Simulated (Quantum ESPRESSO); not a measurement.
# Carriers in BaO2, part 4 of 5

Wanted: the gap, valleys, effective masses and constant-relaxation-time transport of BaO2.

Quantum ESPRESSO 7.5; DFT LDA, scalar-relativistic, plane waves, GBRV ultrasoft pseudopotentials.

So far, gap on the ground-state mesh (eV): step 2 (a first look on a coarse mesh) 2.28; step 3 (relaxation) 1.66. The relaxed cell has a, b, c = 3.909, 6.816, 3.460 Å (conventional setting).

## Step 5: Band mesh and path

A mesh of 12×12×12 points at fixed density shows where the extrema lie and feeds the interpolation.

nscf.in reads:

```
 &control
  verbosity = 'high'
    calculation='nscf',
    prefix='x',
    outdir='./tmp',
    pseudo_dir='./pseudo',
 /
 &system
  nbnd = 20
    ibrav=0,
    nat=3,
    ntyp=2,
    ecutwfc=45.0,
    ecutrho=270.0,
    occupations='fixed',
 /
 &electrons
  diago_full_acc = .true.
  diago_thr_init = 1.0d-9
    conv_thr=1.0d-12,
    mixing_beta=0.7,
    electron_maxstep=100,
 /
ATOMIC_SPECIES
 Ba    137.3270  Ba.upf
 O      15.9990  O.upf
CELL_PARAMETERS angstrom
     1.954274262   -3.408227219    0.000000000
     1.954274262    3.408227219    0.000000000
     0.000000000    0.000000000    3.460118279
ATOMIC_POSITIONS crystal
 Ba     0.000000000   0.000000000   0.000000000
 O      0.391342786   0.608657214   0.500000000
 O      0.608657214   0.391342786   0.500000000
K_POINTS automatic
 12 12 12 0 0 0
```

Started as:

```sh
$ OMP_NUM_THREADS=1 mpirun -n 4 pw.x -nk 4 -in nscf.in > nscf.out
```

Output:

```text
[banner, memory and clock lines left out]
Program PWSCF v.7.5

     Atomic positions and unit cell read from directory:
     ./tmp/x.save/

     Message from routine setup:
     using ibrav=0 with symmetry is DISCOURAGED, use correct ibrav instead

     G-vector sticks info

     bravais-lattice index     =            0
     lattice parameter (alat)  =       7.4243  a.u.
     unit-cell volume          =     311.0510 (a.u.)^3
     number of atoms/cell      =            3
     number of atomic types    =            2
     number of electrons       =        22.00
     number of Kohn-Sham states=           20
     kinetic-energy cutoff     =      45.0000  Ry
     charge density cutoff     =     270.0000  Ry
     Exchange-correlation= SLA  PZ   NOGX NOGC
                           (   1   1   0   0   0   0   0)

     celldm(1)=   7.424291  celldm(2)=   0.000000  celldm(3)=   0.000000
     celldm(4)=   0.000000  celldm(5)=   0.000000  celldm(6)=   0.000000

     crystal axes: (cart. coord. in units of alat)
               a(1) = (   0.497427  -0.867506   0.000000 )
               a(2) = (   0.497427   0.867506   0.000000 )
               a(3) = (   0.000000   0.000000   0.880714 )

     reciprocal axes: (cart. coord. in units 2 pi/alat)
               b(1) = (  1.005173 -0.576365  0.000000 )
               b(2) = (  1.005173  0.576365 -0.000000 )
               b(3) = ( -0.000000  0.000000  1.135443 )

     PseudoPot. # 1 for Ba read from file:
     ./pseudo/Ba.upf
     Pseudo is Ultrasoft + core correction, Zval = 10.0
     Using radial grid of  907 points,  7 beta functions with:
                l(1) =   0
                l(2) =   0
                l(3) =   1
                l(4) =   1
                l(5) =   2
                l(6) =   2
                l(7) =   3
     Q(r) pseudized with  6 coefficients,  rinner =    1.700   1.700   1.700
                                                       1.700   1.700   1.700
                                                       1.700

     PseudoPot. # 2 for O  read from file:
     ./pseudo/O.upf
     Pseudo is Ultrasoft + core correction, Zval =  6.0
     Using radial grid of  737 points,  5 beta functions with:
                l(1) =   0
                l(2) =   0
                l(3) =   1
                l(4) =   1
                l(5) =   2
     Q(r) pseudized with  8 coefficients,  rinner =    0.900   0.900   0.900
                                                       0.900   0.900

     atomic species   valence    mass     pseudopotential
     Ba               10.00   137.32700     Ba( 1.00)
     O                 6.00    15.99900     O ( 1.00)

      8 Sym. Ops., with inversion, found

   Cartesian axes

     site n.     atom                  positions (alat units)
         1        Ba     tau(   1) = (   0.0000000   0.0000000   0.0000000  )
         2        O      tau(   2) = (   0.4974270   0.1885215   0.4403569  )
         3        O      tau(   3) = (   0.4974270  -0.1885215   0.4403569  )

   Crystallographic axes

     site n.     atom                  positions (cryst. coord.)
         1        Ba     tau(   1) = (  0.0000000  0.0000000  0.0000000  )
         2        O      tau(   2) = (  0.3913428  0.6086572  0.5000000  )
         3        O      tau(   3) = (  0.6086572  0.3913428  0.5000000  )

     number of k points=   301
                       cart. coord. in units 2pi/alat
        k(    1) = (   0.0000000   0.0000000   0.0000000), wk =   0.0011574
        k(    2) = (   0.0000000   0.0000000   0.0946202), wk =   0.0023148
        k(    3) = (   0.0000000   0.0000000   0.1892404), wk =   0.0023148
        k(    4) = (   0.0000000   0.0000000   0.2838607), wk =   0.0023148
        k(    5) = (   0.0000000   0.0000000   0.3784809), wk =   0.0023148
        k(    6) = (   0.0000000   0.0000000   0.4731011), wk =   0.0023148
        [...]

                       cryst. coord.
        k(    1) = (   0.0000000   0.0000000   0.0000000), wk =   0.0011574
        k(    2) = (   0.0000000   0.0000000   0.0833333), wk =   0.0023148
        k(    3) = (   0.0000000   0.0000000   0.1666667), wk =   0.0023148
        k(    4) = (   0.0000000   0.0000000   0.2500000), wk =   0.0023148
        k(    5) = (   0.0000000   0.0000000   0.3333333), wk =   0.0023148
        k(    6) = (   0.0000000   0.0000000   0.4166667), wk =   0.0023148
        [...]

     Dense  grid:    23345 G-vectors     FFT dimensions: (  40,  40,  36)

     Smooth grid:    12655 G-vectors     FFT dimensions: (  32,  32,  27)

     Dynamical RAM for                 wfc:       0.48 MB

     Dynamical RAM for     wfc (w. buffer):       0.48 MB

     Dynamical RAM for           str. fact:       0.71 MB

     Dynamical RAM for           local pot:       0.00 MB

     Dynamical RAM for          nlocal pot:       1.23 MB

     Dynamical RAM for                qrad:       4.93 MB

     Dynamical RAM for          rho,v,vnew:       2.39 MB

     Dynamical RAM for           G-vectors:       1.43 MB

     Dynamical RAM for          h,s,v(r/c):       0.07 MB

     Dynamical RAM for          <psi|beta>:       0.02 MB

     Dynamical RAM for                 psi:       0.97 MB

     Dynamical RAM for                hpsi:       0.97 MB

     Dynamical RAM for                spsi:       0.97 MB

     Dynamical RAM for      wfcinit/wfcrot:       0.98 MB

     Dynamical RAM for           addusdens:      31.79 MB

     Check: negative core charge=   -0.000002

     The potential is recalculated from file :
     ./tmp/x.save/charge-density

     negative rho (up, down):  8.786E-02 0.000E+00
     Starting wfcs are   21 randomized atomic wfcs

     Band Structure Calculation
     Davidson diagonalization with overlap

     Computing kpt #:     1  of    76 on this pool

     Computing kpt #:     2  of    76 on this pool

     Computing kpt #:     3  of    76 on this pool

     Computing kpt #:     4  of    76 on this pool

     Computing kpt #:     5  of    76 on this pool

     Computing kpt #:     6  of    76 on this pool

     Computing kpt #:     7  of    76 on this pool

     Computing kpt #:     8  of    76 on this pool

     Computing kpt #:     9  of    76 on this pool

     Computing kpt #:    10  of    76 on this pool

     Computing kpt #:    11  of    76 on this pool

     Computing kpt #:    12  of    76 on this pool

     Computing kpt #:    13  of    76 on this pool

     Computing kpt #:    14  of    76 on this pool

     Computing kpt #:    15  of    76 on this pool

     Computing kpt #:    16  of    76 on this pool

[...]
Computing kpt #:    69  of    76 on this pool

     Computing kpt #:    70  of    76 on this pool

     Computing kpt #:    71  of    76 on this pool

     Computing kpt #:    72  of    76 on this pool

     Computing kpt #:    73  of    76 on this pool

     Computing kpt #:    74  of    76 on this pool

     Computing kpt #:    75  of    76 on this pool

     Computing kpt #:    76  of    76 on this pool

     ethr =  1.00E-09,  avg # of iterations = 42.9

     End of band structure calculation

          k = 0.0000 0.0000 0.0000 (  1583 PWs)   bands (ev):

   -16.9615 -11.0980  -4.2642  -1.7710  -1.3411  -1.2826   3.0427   6.0030
     6.5068   7.7403   9.5166  11.3466  14.3918  14.5263  15.7522  16.2290
    17.9174  18.0050  18.7079  18.7337

          k = 0.0000 0.0000 0.0946 (  1582 PWs)   bands (ev):

   -16.9354 -11.1298  -4.2538  -1.7352  -1.4159  -1.2747   3.0646   5.8656
     6.3898   7.7713   9.4654  11.5841  14.3139  14.5481  15.9644  16.1024
    18.0174  18.0705  18.1488  18.9330

          k = 0.0000 0.0000 0.1892 (  1588 PWs)   bands (ev):

   -16.8621 -11.2198  -4.2251  -1.6337  -1.6058  -1.2531   3.1250   5.5120
     6.0753   7.8583   9.3314  12.2131  14.0832  14.5659  15.7774  16.6258
    17.6304  18.2516  18.2786  18.9042

          k = 0.0000 0.0000 0.2839 (  1580 PWs)   bands (ev):

   -16.7572 -11.3503  -4.1853  -1.8350  -1.4858  -1.2236   3.2114   5.0667
     5.6541   7.9839   9.1609  12.9453  13.7371  14.7060  15.3661  17.2606
    17.6081  18.4866  18.6101  18.8716

     [... levels at further points cut ...]
          k =-1.0052 0.0000-0.5677 (  1588 PWs)   bands (ev):

   -16.3920 -11.3528  -5.0836  -2.3377  -2.2704  -1.3935   4.0344   4.3850
     4.8968   8.8800   9.6911  12.1590  16.1136  16.2162  18.3734  18.4883
    18.5875  18.6059  19.2201  19.2495

     highest occupied, lowest unoccupied level (ev):     9.6911   11.3466

     XML data file, pseudopotentials, collected wavefunctions
```

It took 19 s on 4 MPI ranks of Arm Neoverse V2, shared host; peak memory 0.09 GiB.

Numbers from this step:

* gap on the band mesh: 1.656 eV

## Step 6: Bands along a path

Eigenvalues along a path through the zone show the dispersion between the points of the mesh.

A path through the symmetry points, for the eye.

bands.in, as its differences from nscf.in of step 5:

```diff
@@ -2,3 +2,3 @@
   verbosity = 'high'
-    calculation='nscf',
+    calculation='bands',
     prefix='x',
@@ -34,3 +34,12 @@
  O      0.608657214   0.391342786   0.500000000
-K_POINTS automatic
- 12 12 12 0 0 0
+K_POINTS crystal
+ 92
+   0.000000000  0.000000000  0.000000000 1
+  -0.062500000  0.062500000  0.000000000 1
+  -0.125000000  0.125000000  0.000000000 1
+  -0.187500000  0.187500000  0.000000000 1
+  -0.250000000  0.250000000  0.000000000 1
+  -0.312500000  0.312500000  0.000000000 1
+  -0.375000000  0.375000000  0.000000000 1
+  -0.437500000  0.437500000  0.000000000 1
+      [... 84 more points cut here ...]
```

Started as:

```sh
$ OMP_NUM_THREADS=1 mpirun -n 4 pw.x -nk 4 -in bands.in > bands.out
```

Output:

```text
[banner, memory and clock lines left out]
Program PWSCF v.7.5

     Atomic positions and unit cell read from directory:
     ./tmp/x.save/

     Message from routine setup:
     using ibrav=0 with symmetry is DISCOURAGED, use correct ibrav instead

     G-vector sticks info

     bravais-lattice index     =            0
     lattice parameter (alat)  =       7.4243  a.u.
     unit-cell volume          =     311.0510 (a.u.)^3
     number of atoms/cell      =            3
     number of atomic types    =            2
     number of electrons       =        22.00
     number of Kohn-Sham states=           20
     kinetic-energy cutoff     =      45.0000  Ry
     charge density cutoff     =     270.0000  Ry
     Exchange-correlation= SLA  PZ   NOGX NOGC
                           (   1   1   0   0   0   0   0)

     celldm(1)=   7.424291  celldm(2)=   0.000000  celldm(3)=   0.000000
     celldm(4)=   0.000000  celldm(5)=   0.000000  celldm(6)=   0.000000

     crystal axes: (cart. coord. in units of alat)
               a(1) = (   0.497427  -0.867506   0.000000 )
               a(2) = (   0.497427   0.867506   0.000000 )
               a(3) = (   0.000000   0.000000   0.880714 )

     reciprocal axes: (cart. coord. in units 2 pi/alat)
               b(1) = (  1.005173 -0.576365  0.000000 )
               b(2) = (  1.005173  0.576365 -0.000000 )
               b(3) = ( -0.000000  0.000000  1.135443 )

     PseudoPot. # 1 for Ba read from file:
     ./pseudo/Ba.upf
     Pseudo is Ultrasoft + core correction, Zval = 10.0
     Using radial grid of  907 points,  7 beta functions with:
                l(1) =   0
                l(2) =   0
                l(3) =   1
                l(4) =   1
                l(5) =   2
                l(6) =   2
                l(7) =   3
     Q(r) pseudized with  6 coefficients,  rinner =    1.700   1.700   1.700
                                                       1.700   1.700   1.700
                                                       1.700

     PseudoPot. # 2 for O  read from file:
     ./pseudo/O.upf
     Pseudo is Ultrasoft + core correction, Zval =  6.0
     Using radial grid of  737 points,  5 beta functions with:
                l(1) =   0
                l(2) =   0
                l(3) =   1
                l(4) =   1
                l(5) =   2
     Q(r) pseudized with  8 coefficients,  rinner =    0.900   0.900   0.900
                                                       0.900   0.900

     atomic species   valence    mass     pseudopotential
     Ba               10.00   137.32700     Ba( 1.00)
     O                 6.00    15.99900     O ( 1.00)

      8 Sym. Ops., with inversion, found

   Cartesian axes

     site n.     atom                  positions (alat units)
         1        Ba     tau(   1) = (   0.0000000   0.0000000   0.0000000  )
         2        O      tau(   2) = (   0.4974270   0.1885215   0.4403569  )
         3        O      tau(   3) = (   0.4974270  -0.1885215   0.4403569  )

   Crystallographic axes

     site n.     atom                  positions (cryst. coord.)
         1        Ba     tau(   1) = (  0.0000000  0.0000000  0.0000000  )
         2        O      tau(   2) = (  0.3913428  0.6086572  0.5000000  )
         3        O      tau(   3) = (  0.6086572  0.3913428  0.5000000  )

     number of k points=    92
                       cart. coord. in units 2pi/alat
        k(    1) = (   0.0000000   0.0000000   0.0000000), wk =   0.0217391
        k(    2) = (   0.0000000   0.0720456   0.0000000), wk =   0.0217391
        k(    3) = (   0.0000000   0.1440913   0.0000000), wk =   0.0217391
        k(    4) = (   0.0000000   0.2161369   0.0000000), wk =   0.0217391
        k(    5) = (   0.0000000   0.2881825   0.0000000), wk =   0.0217391
        k(    6) = (   0.0000000   0.3602281   0.0000000), wk =   0.0217391
        [...]

                       cryst. coord.
        k(    1) = (   0.0000000   0.0000000   0.0000000), wk =   0.0217391
        k(    2) = (  -0.0625000   0.0625000   0.0000000), wk =   0.0217391
        k(    3) = (  -0.1250000   0.1250000   0.0000000), wk =   0.0217391
        k(    4) = (  -0.1875000   0.1875000   0.0000000), wk =   0.0217391
        k(    5) = (  -0.2500000   0.2500000   0.0000000), wk =   0.0217391
        k(    6) = (  -0.3125000   0.3125000   0.0000000), wk =   0.0217391
        [...]

     Dense  grid:    23345 G-vectors     FFT dimensions: (  40,  40,  36)

     Smooth grid:    12655 G-vectors     FFT dimensions: (  32,  32,  27)

     Dynamical RAM for                 wfc:       0.48 MB

     Dynamical RAM for     wfc (w. buffer):       0.48 MB

     Dynamical RAM for           str. fact:       0.71 MB

     Dynamical RAM for           local pot:       0.00 MB

     Dynamical RAM for          nlocal pot:       1.23 MB

     Dynamical RAM for                qrad:       4.93 MB

     Dynamical RAM for          rho,v,vnew:       2.39 MB

     Dynamical RAM for           G-vectors:       1.43 MB

     Dynamical RAM for          h,s,v(r/c):       0.07 MB

     Dynamical RAM for          <psi|beta>:       0.02 MB

     Dynamical RAM for                 psi:       0.97 MB

     Dynamical RAM for                hpsi:       0.97 MB

     Dynamical RAM for                spsi:       0.97 MB

     Dynamical RAM for      wfcinit/wfcrot:       0.98 MB

     Dynamical RAM for           addusdens:      31.79 MB

     Check: negative core charge=   -0.000002

     The potential is recalculated from file :
     ./tmp/x.save/charge-density

     negative rho (up, down):  8.786E-02 0.000E+00
     Starting wfcs are   21 randomized atomic wfcs

     Band Structure Calculation
     Davidson diagonalization with overlap

     Computing kpt #:     1  of    23 on this pool

     Computing kpt #:     2  of    23 on this pool

     Computing kpt #:     3  of    23 on this pool

     Computing kpt #:     4  of    23 on this pool

     Computing kpt #:     5  of    23 on this pool

     Computing kpt #:     6  of    23 on this pool

     Computing kpt #:     7  of    23 on this pool

     Computing kpt #:     8  of    23 on this pool

     Computing kpt #:     9  of    23 on this pool

     Computing kpt #:    10  of    23 on this pool

     Computing kpt #:    11  of    23 on this pool

     Computing kpt #:    12  of    23 on this pool

     Computing kpt #:    13  of    23 on this pool

     Computing kpt #:    14  of    23 on this pool

     Computing kpt #:    15  of    23 on this pool

     Computing kpt #:    16  of    23 on this pool

     Computing kpt #:    17  of    23 on this pool

     Computing kpt #:    18  of    23 on this pool

     Computing kpt #:    19  of    23 on this pool

     Computing kpt #:    20  of    23 on this pool

     Computing kpt #:    21  of    23 on this pool

     Computing kpt #:    22  of    23 on this pool

     Computing kpt #:    23  of    23 on this pool

     ethr =  1.00E-09,  avg # of iterations = 38.0

     End of band structure calculation

          k = 0.0000 0.0000 0.0000 (  1583 PWs)   bands (ev):

   -16.9615 -11.0980  -4.2642  -1.7710  -1.3411  -1.2826   3.0427   6.0030
     6.5068   7.7403   9.5166  11.3466  14.3918  14.5263  15.7522  16.2290
    17.9174  18.0050  18.7079  18.7337

          k = 0.0000 0.0720 0.0000 (  1579 PWs)   bands (ev):

   -16.9543 -11.0956  -4.3204  -1.7848  -1.3323  -1.3131   3.1476   5.9993
     6.4629   7.8260   9.4851  11.3943  13.8158  15.1433  15.6828  16.2752
    17.8789  18.0808  18.5418  18.6790

          k = 0.0000 0.1441 0.0000 (  1578 PWs)   bands (ev):

   -16.9338 -11.0883  -4.4829  -1.8236  -1.3787  -1.3071   3.4235   5.9901
     6.3597   8.0492   9.3925  11.5091  13.3192  15.4324  15.8507  16.4114
    17.7794  18.2237  18.3007  18.6625

          k = 0.0000 0.2161 0.0000 (  1582 PWs)   bands (ev):

   -16.9028 -11.0762  -4.7299  -1.8805  -1.4329  -1.2689   3.7825   5.9798
     6.2402   8.3509   9.2466  11.6012  13.0841  15.2008  16.3481  16.6304
    17.6503  18.1108  18.2802  18.8300

     [... levels at further points cut ...]
          k = 0.0000 0.5764 0.5677 (  1588 PWs)   bands (ev):

   -16.3920 -11.3528  -5.0836  -2.3377  -2.2704  -1.3935   4.0344   4.3850
     4.8968   8.8800   9.6911  12.1590  16.1136  16.2162  18.3734  18.4883
    18.5875  18.6059  19.2201  19.2495

     XML data file, pseudopotentials, collected wavefunctions
```

Wall time 6 s (4 MPI ranks); peak memory 0.09 GiB; 24 s of CPU time.

Electronic bands along the path, in eV, zero at the Fermi or highest occupied level of the dense run; v1 is the highest filled band, c1 the lowest empty one:

```tsv
point	v4	v3	v2	v1	c1	c2	c3	c4
Γ	-3.69	-3.18	-1.95	-0.17	1.66	4.70	4.83	6.06
Y	-3.78	-3.69	-1.17	-0.19	2.26	3.57	4.83	7.54
C0	-4.48	-4.40	-0.85	-0.34	3.81	3.95	5.51	5.83
jump to Σ0	-4.48	-4.40	-0.85	-0.34	3.81	3.95	5.51	5.83
Γ	-3.69	-3.18	-1.95	-0.17	1.66	4.70	4.83	6.06
Z	-5.47	-4.87	-1.43	-0.83	3.31	3.64	4.91	6.95
A0	-3.82	-3.74	-1.44	-1.21	3.64	6.49	7.08	7.14
jump to E0	-3.82	-3.74	-1.44	-1.21	3.64	6.49	7.08	7.14
T	-5.31	-4.79	-0.81	0.00	2.47	6.42	6.53	8.68
Y	-3.78	-3.69	-1.17	-0.19	2.26	3.57	4.83	7.54
jump to Γ	-3.69	-3.18	-1.95	-0.17	1.66	4.70	4.83	6.06
S	-4.94	-4.73	-0.51	-0.39	2.63	3.90	5.68	7.52
R	-3.26	-3.20	-2.10	-1.16	4.17	5.47	6.43	6.72
Z	-5.47	-4.87	-1.43	-0.83	3.31	3.64	4.91	6.95
T	-5.31	-4.79	-0.81	0.00	2.47	6.42	6.53	8.68
```

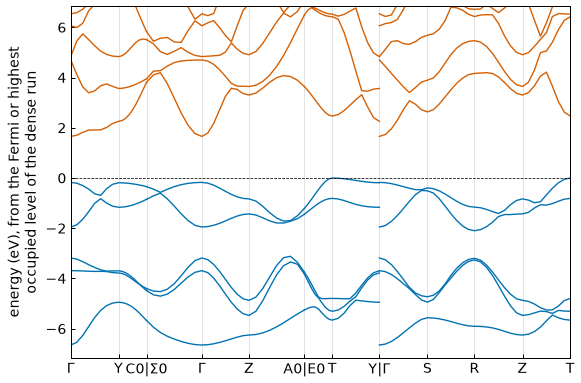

Electronic bands along the path; lines of filled and empty bands in two colours.

On this path the gap is indirect, 1.66 eV, with the valence top at T and the conduction bottom at Γ. The least direct gap is 1.83 eV.

[end of part 4 of 5]

[Launcher and loader lines and one remark on files are left out of these logs.]

[Logs are printed without paths, hosts, clocks, repeated set-up lines and the standing remarks that a program may print on its own settings, such as how far it seeks lower states.]

[Hosts, paths, dates, database ids (printed as entryN), source tags and the programs' standing remarks are cut or masked in the printed files.]
